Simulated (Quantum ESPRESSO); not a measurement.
# BAs (F-43m): a volume series of phonon spectra, part 5 of 8

Aim: how the vibrations of BAs shift with volume, and the expansion that follows.

What experiment has found for this phase:
- volume expansion coefficient 11.55 1e-6/K near room temperature (given in “Basic Physical Properties of Cubic Boron Arsenide (three times its linear coefficient)”, 2019, arxiv:1911.11281)
- volume expansion coefficient 10.8 1e-6/K near room temperature (given in “Thermal expansion coefficients of high thermal conducting BAs and BP materials (three times its linear coefficient)”, 2019, arxiv:1906.04101)

Quantum ESPRESSO 7.5; DFT LDA, scalar-relativistic, plane waves, GBRV ultrasoft pseudopotentials.

So far. Step 4 (Self-consistent run): On a basis chosen for the relaxed cell the pressure is -0.068 GPa, small enough for phonons. Step 5 (Zone-centre response): The Born charges sum to zero within 1.9e-4 e; the rest is removed before use. Acoustic frequencies in this log differ from zero by the error of the sum rule, which ph.x does not impose.

**6. Forces on a displaced cell**

System of this step: BAs. The cell holds 54 atoms: 27 B and 27 As. Its edges and angles: a = 10.060 Å, b = 10.060 Å, c = 10.060 Å, α = 60.0°, β = 60.0°, γ = 60.0°. It derives from BAs, repeated 3×3×3.

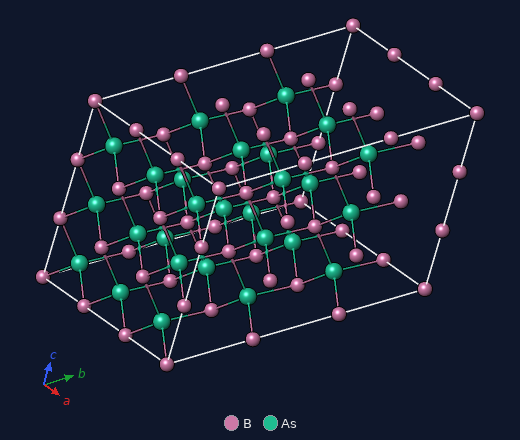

The cell of this step (boron pink, arsenic teal). Bonds to atoms that aren't drawn are left out. Some periodic images of atoms are drawn too.

disp-00002.in reads:

```
&CONTROL
  calculation = 'scf'
  prefix      = 'x'
  outdir      = './tmp'
  pseudo_dir  = './pseudo'
  tprnfor     = .true.
  disk_io     = 'none'
/
&SYSTEM
  ibrav       = 0
  nat         = 54
  ntyp        = 2
  ecutwfc     = 30.0
  ecutrho     = 180.0
  occupations = 'fixed'
  nbnd        = 110
/
&ELECTRONS
  conv_thr         = 1.0d-11
  mixing_beta      = 0.7
  electron_maxstep = 100
/
ATOMIC_SPECIES
 B      10.8100  B.upf
 As     74.9216  As.upf
CELL_PARAMETERS angstrom
     0.000000000    7.113782610    7.113782610
     7.113782610    0.000000000    7.113782610
     7.113782610    7.113782610    0.000000000
ATOMIC_POSITIONS crystal
 B      0.000000000   0.000000000   0.000000000
 B      0.333333333   0.000000000   0.000000000
 B      0.666666667   0.000000000   0.000000000
 B      0.000000000   0.333333333   0.000000000
 B      0.333333333   0.333333333   0.000000000
 B      0.666666667   0.333333333   0.000000000
 B      0.000000000   0.666666667   0.000000000
 B      0.333333333   0.666666667   0.000000000
 B      0.666666667   0.666666667   0.000000000
 B      0.000000000   0.000000000   0.333333333
 B      0.333333333   0.000000000   0.333333333
 B      0.666666667   0.000000000   0.333333333
 B      0.000000000   0.333333333   0.333333333
 B      0.333333333   0.333333333   0.333333333
 B      0.666666667   0.333333333   0.333333333
 B      0.000000000   0.666666667   0.333333333
 B      0.333333333   0.666666667   0.333333333
 B      0.666666667   0.666666667   0.333333333
 B      0.000000000   0.000000000   0.666666667
 B      0.333333333   0.000000000   0.666666667
 B      0.666666667   0.000000000   0.666666667
 B      0.000000000   0.333333333   0.666666667
 B      0.333333333   0.333333333   0.666666667
 B      0.666666667   0.333333333   0.666666667
 B      0.000000000   0.666666667   0.666666667
 B      0.333333333   0.666666667   0.666666667
 B      0.666666667   0.666666667   0.666666667
 As     0.085321324   0.083333333   0.083333333
 As     0.416666667   0.083333333   0.083333333
 As     0.750000000   0.083333333   0.083333333
 As     0.083333333   0.416666667   0.083333333
 As     0.416666667   0.416666667   0.083333333
 As     0.750000000   0.416666667   0.083333333
 As     0.083333333   0.750000000   0.083333333
 As     0.416666667   0.750000000   0.083333333
 As     0.750000000   0.750000000   0.083333333
 As     0.083333333   0.083333333   0.416666667
 As     0.416666667   0.083333333   0.416666667
 As     0.750000000   0.083333333   0.416666667
 As     0.083333333   0.416666667   0.416666667
 As     0.416666667   0.416666667   0.416666667
 As     0.750000000   0.416666667   0.416666667
 As     0.083333333   0.750000000   0.416666667
 As     0.416666667   0.750000000   0.416666667
 As     0.750000000   0.750000000   0.416666667
 As     0.083333333   0.083333333   0.750000000
 As     0.416666667   0.083333333   0.750000000
 As     0.750000000   0.083333333   0.750000000
 As     0.083333333   0.416666667   0.750000000
 As     0.416666667   0.416666667   0.750000000
 As     0.750000000   0.416666667   0.750000000
 As     0.083333333   0.750000000   0.750000000
 As     0.416666667   0.750000000   0.750000000
 As     0.750000000   0.750000000   0.750000000
K_POINTS automatic
 3 3 3 0 0 0
```

On the command line:

```bash
OMP_NUM_THREADS=1 mpirun -n 4 pw.x -nk 4 -in disp-00002.in > disp-00002.out
```

The program printed:

```text
[banner, memory and clock lines left out]
Program PWSCF v.7.5

     Message from routine setup:
     using ibrav=0 with symmetry is DISCOURAGED, use correct ibrav instead

     G-vector sticks info

     bravais-lattice index     =            0
     lattice parameter (alat)  =      19.0114  a.u.
     unit-cell volume          =    4858.7926 (a.u.)^3
     number of atoms/cell      =           54
     number of atomic types    =            2
     number of electrons       =       216.00
     number of Kohn-Sham states=          110
     kinetic-energy cutoff     =      30.0000  Ry
     charge density cutoff     =     180.0000  Ry
     scf convergence threshold =      1.0E-11
     mixing beta               =       0.7000
     number of iterations used =            8  plain     mixing
     Exchange-correlation= SLA  PZ   NOGX NOGC
                           (   1   1   0   0   0   0   0)

     celldm(1)=  19.011416  celldm(2)=   0.000000  celldm(3)=   0.000000
     celldm(4)=   0.000000  celldm(5)=   0.000000  celldm(6)=   0.000000

     crystal axes: (cart. coord. in units of alat)
               a(1) = (   0.000000   0.707107   0.707107 )
               a(2) = (   0.707107   0.000000   0.707107 )
               a(3) = (   0.707107   0.707107   0.000000 )

     reciprocal axes: (cart. coord. in units 2 pi/alat)
               b(1) = ( -0.707107  0.707107  0.707107 )
               b(2) = (  0.707107 -0.707107  0.707107 )
               b(3) = (  0.707107  0.707107 -0.707107 )

     PseudoPot. # 1 for B  read from file:
     ./pseudo/B.upf
     Pseudo is Ultrasoft + core correction, Zval =  3.0
     Using radial grid of  781 points,  4 beta functions with:
                l(1) =   0
                l(2) =   0
                l(3) =   1
                l(4) =   1
     Q(r) pseudized with  8 coefficients,  rinner =    1.100   1.100   1.100

     PseudoPot. # 2 for As read from file:
     ./pseudo/As.upf
     Pseudo is Ultrasoft + core correction, Zval =  5.0
     Using radial grid of  875 points,  6 beta functions with:
                l(1) =   0
                l(2) =   0
                l(3) =   1
                l(4) =   1
                l(5) =   2
                l(6) =   2
     Q(r) pseudized with  8 coefficients,  rinner =    1.300   1.300   1.300
                                                       1.300   1.300

     atomic species   valence    mass     pseudopotential
     B                 3.00    10.81000     B ( 1.00)
     As                5.00    74.92160     As( 1.00)

      2 Sym. Ops. (no inversion) found

   Cartesian axes

     site n.     atom                  positions (alat units)
         1        B      tau(   1) = (   0.0000000   0.0000000   0.0000000  )
         2        B      tau(   2) = (   0.0000000   0.2357023   0.2357023  )
         3        B      tau(   3) = (   0.0000000   0.4714045   0.4714045  )
         4        B      tau(   4) = (   0.2357023   0.0000000   0.2357023  )
         5        B      tau(   5) = (   0.2357023   0.2357023   0.4714045  )
         6        B      tau(   6) = (   0.2357023   0.4714045   0.7071068  )
         7        B      tau(   7) = (   0.4714045   0.0000000   0.4714045  )
         8        B      tau(   8) = (   0.4714045   0.2357023   0.7071068  )
         9        B      tau(   9) = (   0.4714045   0.4714045   0.9428090  )
        10        B      tau(  10) = (   0.2357023   0.2357023   0.0000000  )
        11        B      tau(  11) = (   0.2357023   0.4714045   0.2357023  )
        12        B      tau(  12) = (   0.2357023   0.7071068   0.4714045  )
        13        B      tau(  13) = (   0.4714045   0.2357023   0.2357023  )
        14        B      tau(  14) = (   0.4714045   0.4714045   0.4714045  )
        15        B      tau(  15) = (   0.4714045   0.7071068   0.7071068  )
        16        B      tau(  16) = (   0.7071068   0.2357023   0.4714045  )
[...]
20        B      tau(  20) = (   0.4714045   0.7071068   0.2357023  )
        21        B      tau(  21) = (   0.4714045   0.9428090   0.4714045  )
        22        B      tau(  22) = (   0.7071068   0.4714045   0.2357023  )
        23        B      tau(  23) = (   0.7071068   0.7071068   0.4714045  )
        24        B      tau(  24) = (   0.7071068   0.9428090   0.7071068  )
        25        B      tau(  25) = (   0.9428090   0.4714045   0.4714045  )
        26        B      tau(  26) = (   0.9428090   0.7071068   0.7071068  )
        27        B      tau(  27) = (   0.9428090   0.9428090   0.9428090  )
        28        As     tau(  28) = (   0.1178511   0.1192569   0.1192569  )
        29        As     tau(  29) = (   0.1178511   0.3535534   0.3535534  )
        30        As     tau(  30) = (   0.1178511   0.5892557   0.5892557  )
        31        As     tau(  31) = (   0.3535534   0.1178511   0.3535534  )
        32        As     tau(  32) = (   0.3535534   0.3535534   0.5892557  )
        33        As     tau(  33) = (   0.3535534   0.5892557   0.8249579  )
        34        As     tau(  34) = (   0.5892557   0.1178511   0.5892557  )
        35        As     tau(  35) = (   0.5892557   0.3535534   0.8249579  )
        36        As     tau(  36) = (   0.5892557   0.5892557   1.0606602  )
        37        As     tau(  37) = (   0.3535534   0.3535534   0.1178511  )
        38        As     tau(  38) = (   0.3535534   0.5892557   0.3535534  )
        39        As     tau(  39) = (   0.3535534   0.8249579   0.5892557  )
        40        As     tau(  40) = (   0.5892557   0.3535534   0.3535534  )
        41        As     tau(  41) = (   0.5892557   0.5892557   0.5892557  )
        42        As     tau(  42) = (   0.5892557   0.8249579   0.8249579  )
        43        As     tau(  43) = (   0.8249579   0.3535534   0.5892557  )
[...]
47        As     tau(  47) = (   0.5892557   0.8249579   0.3535534  )
        48        As     tau(  48) = (   0.5892557   1.0606602   0.5892557  )
        49        As     tau(  49) = (   0.8249579   0.5892557   0.3535534  )
        50        As     tau(  50) = (   0.8249579   0.8249579   0.5892557  )
        51        As     tau(  51) = (   0.8249579   1.0606602   0.8249579  )
        52        As     tau(  52) = (   1.0606602   0.5892557   0.5892557  )
        53        As     tau(  53) = (   1.0606602   0.8249579   0.8249579  )
        54        As     tau(  54) = (   1.0606602   1.0606602   1.0606602  )

     number of k points=    10
                       cart. coord. in units 2pi/alat
        k(    1) = (   0.0000000   0.0000000   0.0000000), wk =   0.0740741
[...]
iteration # 10     ecut=    30.00 Ry     beta= 0.70
     Davidson diagonalization with overlap
     ethr =  1.02E-09,  avg # of iterations =  3.2

     total energy              =   -1247.14788963 Ry
     estimated scf accuracy    <       0.00000018 Ry

     iteration # 11     ecut=    30.00 Ry     beta= 0.70
     Davidson diagonalization with overlap
     ethr =  8.34E-11,  avg # of iterations =  4.5

     total energy              =   -1247.14788966 Ry
     estimated scf accuracy    <       0.00000005 Ry

     iteration # 12     ecut=    30.00 Ry     beta= 0.70
     Davidson diagonalization with overlap
     ethr =  2.13E-11,  avg # of iterations =  4.7

     total energy              =   -1247.14788969 Ry
     estimated scf accuracy    <       0.00000002 Ry

     iteration # 13     ecut=    30.00 Ry     beta= 0.70
     Davidson diagonalization with overlap
     ethr =  1.05E-11,  avg # of iterations =  2.0

     total energy              =   -1247.14788969 Ry
     estimated scf accuracy    <       0.00000001 Ry

     iteration # 14     ecut=    30.00 Ry     beta= 0.70
     Davidson diagonalization with overlap
     ethr =  6.03E-12,  avg # of iterations =  2.2

     total energy              =   -1247.14788969 Ry
     estimated scf accuracy    <          5.7E-10 Ry

     iteration # 15     ecut=    30.00 Ry     beta= 0.70
     Davidson diagonalization with overlap
     ethr =  2.63E-13,  avg # of iterations =  6.0

     total energy              =   -1247.14788969 Ry
     estimated scf accuracy    <          3.6E-11 Ry

     iteration # 16     ecut=    30.00 Ry     beta= 0.70
     Davidson diagonalization with overlap
     ethr =  1.00E-13,  avg # of iterations =  3.8

     total energy              =   -1247.14788969 Ry
     estimated scf accuracy    <          1.6E-10 Ry

     iteration # 17     ecut=    30.00 Ry     beta= 0.70
     Davidson diagonalization with overlap
     ethr =  1.00E-13,  avg # of iterations =  1.7

     total energy              =   -1247.14788969 Ry
     estimated scf accuracy    <          4.2E-11 Ry

     iteration # 18     ecut=    30.00 Ry     beta= 0.70
     Davidson diagonalization with overlap
     ethr =  1.00E-13,  avg # of iterations =  1.0

     End of self-consistent calculation

          k = 0.0000 0.0000 0.0000 ( 13539 PWs)   bands (ev):

    -6.9302  -5.1905  -5.1821  -5.1807  -5.1806  -5.1806  -5.1806  -5.1792
    -5.1714  -4.5615  -4.5548  -4.5540  -4.5540  -4.5531  -4.5465  -3.0558
    -3.0509  -3.0501  -3.0487  -3.0487  -3.0480  -3.0480  -3.0473  -3.0472
    -3.0458  -3.0451  -3.0403   0.7678   0.7821   0.7832   0.7833   0.7839
     0.7841   0.7841   0.7843   0.7848   0.7849   0.7861   0.8000   1.8276
     1.8315   1.8348   1.8349   1.8349   1.8349   1.8381   1.8421   2.4174
     2.4194   2.4238   2.4249   2.4253   2.4258   2.4258   2.4262   2.4266
     2.4277   2.4321   2.4341   2.7145   2.7202   2.7217   2.7218   2.7233
     2.7292   5.1279   5.1345   5.1354   5.1370   5.1375   5.1376   5.1376
     5.1377   5.1382   5.1398   5.1407   5.1469   5.5451   5.5486   5.5520
     5.5530   5.5536   5.5540   5.5540   5.5543   5.5550   5.5559   5.5595
     5.5633   7.1073   7.1229   7.1245   7.1249   7.1270   7.1273   7.1274
     7.1275   7.1276   7.1276   7.1277   7.1281   7.1301   7.1304   7.1324
     7.1483   8.6600   8.6652   8.6707   9.8725   9.8751

          k = 0.2357 0.2357-0.2357 ( 13473 PWs)   bands (ev):

    -6.7242  -6.1197  -5.3501  -5.3459  -5.3420  -5.1359  -5.1318  -5.1276
    -4.6631  -4.6597  -4.6563  -4.1970  -3.8669  -3.8641  -3.8615  -3.7036
    -3.6999  -3.6962  -3.0462  -3.0421  -3.0416  -3.0415  -3.0410  -3.0370
[...]
7.6434   7.6505   8.2932   8.3010  10.2582  10.2605

          k = 0.4714 0.0000-0.0000 ( 13496 PWs)   bands (ev):

[...]
7.6826   7.6854   7.6857   7.6881   9.8086  10.4564

          k =-0.0000-0.4714 0.4714 ( 13476 PWs)   bands (ev):

[...]
7.0536   7.3191   7.3193   8.2873  10.1422  11.1150

          k =-0.2357 0.2357 0.2357 ( 13473 PWs)   bands (ev):

[...]
7.6460   7.6501   8.2966   8.3012  10.2578  10.2618

          k = 0.2357 0.2357 0.2357 ( 13473 PWs)   bands (ev):

[...]
7.6437   7.6477   8.2930   8.2973  10.2576  10.2615

          k = 0.0000 0.4714-0.0000 ( 13496 PWs)   bands (ev):

[...]
7.6799   7.6847   7.6860   7.6932   9.8086  10.4563

          k = 0.0000-0.4714-0.4714 ( 13476 PWs)   bands (ev):

[...]
7.0536   7.3152   7.3234   8.2872  10.1424  11.1450

          k =-0.4714 0.0000-0.4714 ( 13476 PWs)   bands (ev):

[...]
7.0514   7.3181   7.3232   8.2839  10.1407  11.1197

          k = 0.4714 0.0000-0.4714 ( 13476 PWs)   bands (ev):

[...]
1.0483   1.0517   1.4701   1.4743   2.0932   2.0940   2.0960   2.1005
     2.5968   2.8985   2.9027   3.4642   3.4658   3.4684   3.4695   3.7801
     3.8082   3.8131   3.8699   3.8728   4.0120   4.0533   4.0568   4.1322
     4.1344   4.4143   4.4174   4.4198   4.4231   4.5470   4.5511   4.5974
     4.6040   4.6056   4.6068   4.6300   4.7788   4.7806   4.7815   4.7830
     5.2057   5.2108   5.3326   5.3354   5.5581   5.5643   5.6522   5.6545
     5.8348   5.8407   5.8443   5.8452   5.8478   6.3315   6.3343   6.3356
     6.3396   6.5467   6.5529   6.7197   6.9625   6.9701   6.9814   6.9881
     7.0561   7.3154   7.3203   8.2906  10.1439  11.1481

     highest occupied, lowest unoccupied level (ev):     8.6707    9.8086

!    total energy              =   -1247.14788969 Ry
     estimated scf accuracy    <          5.9E-12 Ry

     The total energy is the sum of the following terms:
     one-electron contribution =     184.49827458 Ry
     hartree contribution      =      33.14968891 Ry
     xc contribution           =    -922.68210285 Ry
     ewald contribution        =    -542.11375034 Ry

     convergence has been achieved in  18 iterations

     Forces acting on atoms (cartesian axes, Ry/au):

     atom    1 type  1   force =     0.00237027    0.00351075    0.00351075
     atom    2 type  1   force =    -0.00267805    0.00375638    0.00375638
     atom    3 type  1   force =    -0.00000018    0.00005353    0.00005353
     atom    4 type  1   force =    -0.00002265    0.00112211    0.00110137
     atom    5 type  1   force =    -0.00000944   -0.00008847   -0.00005140
     atom    6 type  1   force =     0.00000957   -0.00005082   -0.00008632
     atom    7 type  1   force =     0.00002327    0.00020756    0.00003164
     atom    8 type  1   force =     0.00000144   -0.00007934   -0.00007637
     atom    9 type  1   force =    -0.00002134    0.00003074    0.00020878
     atom   10 type  1   force =    -0.00002265    0.00110137    0.00112211
     atom   11 type  1   force =    -0.00000944   -0.00005140   -0.00008847
     atom   12 type  1   force =     0.00000957   -0.00008632   -0.00005082
     atom   13 type  1   force =    -0.00006014   -0.00001352   -0.00001352
     atom   14 type  1   force =     0.00000017   -0.00002399   -0.00002399
     atom   15 type  1   force =     0.00006009   -0.00001407   -0.00001407
     atom   16 type  1   force =    -0.00007338   -0.00000435    0.00000943
[...]
atom   47 type  2   force =    -0.00028492   -0.00027710    0.00023160
     atom   48 type  2   force =     0.00000017    0.00007238    0.00007220
     atom   49 type  2   force =     0.00000212   -0.00005216   -0.00005553
     atom   50 type  2   force =    -0.00000043    0.00001731    0.00004438
     atom   51 type  2   force =    -0.00000038    0.00004375    0.00001766
     atom   52 type  2   force =     0.00006932    0.00000302    0.00000302
     atom   53 type  2   force =    -0.00000018    0.00001750    0.00001750
     atom   54 type  2   force =    -0.00006875    0.00000349    0.00000349

     Total force =     0.018101     Total SCF correction =     0.000001
     Message from routine punch:
     Nothing written, as per user request (disk_io='none')
```

It took 9.1 min on 4 MPI ranks of Arm Neoverse V1, shared host; 36 min of CPU time.

Numbers from this step:

```
gap on the k-mesh : 1.138 eV
```

Force (size) by element, in eV/Å:

```
element  atoms   mean  spread (r.m.s.)  least  largest
      B     27  0.016            0.038  0.000    0.153
     As     27  0.023            0.076  0.001    0.407
```

The atoms with the largest values:

```
atom       x, y, z (Å)           force (eV/Å)
As28  1.19, 1.20, 1.20  0.008, -0.288, -0.288
  B2  0.00, 2.37, 2.37   -0.069, 0.097, 0.097
  B1  0.00, 0.00, 0.00    0.061, 0.090, 0.090
  B4  2.37, 0.00, 2.37   -0.001, 0.029, 0.028
 B10  2.37, 2.37, 0.00   -0.001, 0.028, 0.029
As29  1.19, 3.56, 3.56   -0.006, 0.020, 0.020
As30  1.19, 5.93, 5.93    0.006, 0.019, 0.019
As31  3.56, 1.19, 3.56   0.014, -0.013, 0.012
```

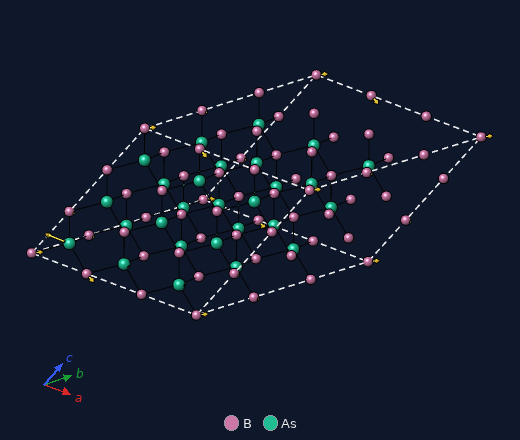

Force as arrows, the longest 0.407 eV/Å. Bonds to atoms that aren't drawn are left out. Some periodic images of atoms are drawn too.

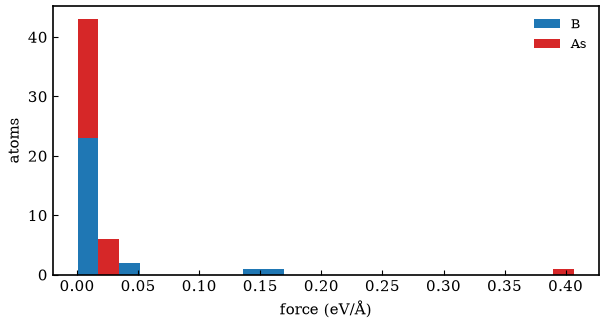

Force as a stacked histogram.

At this level the gap is 1.14 eV on the k-mesh of the self-consistent run, which can miss the band edges.

**7. Forces on a displaced cell**

One atom (for the harmonic constants) or a pair of atoms (for the cubic ones) is moved by a few hundredths of an ångström; the forces on all atoms give a column of force constants. The threshold is tight because the forces are small.

disp-00001.in, as its differences from disp-00002.in of step 6:

```diff
@@ -30,3 +30,3 @@
 ATOMIC_POSITIONS crystal
- B      0.000000000   0.000000000   0.000000000
+ B      0.001987991   0.000000000   0.000000000
  B      0.333333333   0.000000000   0.000000000
@@ -57,3 +57,3 @@
  B      0.666666667   0.666666667   0.666666667
- As     0.085321324   0.083333333   0.083333333
+ As     0.083333333   0.083333333   0.083333333
  As     0.416666667   0.083333333   0.083333333
```

On the command line:

```bash
OMP_NUM_THREADS=1 mpirun -n 4 pw.x -nk 4 -in disp-00001.in > disp-00001.out
```

The program printed:

```text
[banner, memory and clock lines left out]
Program PWSCF v.7.5

     Message from routine setup:
     using ibrav=0 with symmetry is DISCOURAGED, use correct ibrav instead

     G-vector sticks info

     bravais-lattice index     =            0
     lattice parameter (alat)  =      19.0114  a.u.
     unit-cell volume          =    4858.7926 (a.u.)^3
     number of atoms/cell      =           54
     number of atomic types    =            2
     number of electrons       =       216.00
[...]
atom    1 type  1   force =    -0.00036952   -0.00959901   -0.00959901
     atom    2 type  1   force =     0.00022828    0.00032045    0.00032045
     atom    3 type  1   force =    -0.00022442    0.00030590    0.00030590
[...]
atom   53 type  2   force =     0.00008256   -0.00001371   -0.00001371
     atom   54 type  2   force =     0.00000008   -0.00002401   -0.00002401

     Total force =     0.016045     Total SCF correction =     0.000001
     Message from routine punch:
     Nothing written, as per user request (disk_io='none')
[key lines of the parts left out:]
!    total energy              =   -1247.14793449 Ry
convergence has been achieved in  17 iterations
```

The job ended after 9.1 min (4 MPI ranks; 36 min of CPU time).

(Part 5 of 8 ends here.)

[Logs are printed without paths, hosts, clocks, repeated set-up lines and the standing remarks that a program may print on its own settings, such as how far it seeks lower states.]

[Hosts, paths, dates, database ids (printed as entryN), source tags and the programs' standing remarks are cut or masked in the printed files.]

[A step with changed settings may run another functional than the one named; its input shows which.]

[Pressures of single members of a volume series are the stress at the run's cutoff; with an incomplete basis they can lie off −dE/dV of the same runs, and they are not shown converged.]
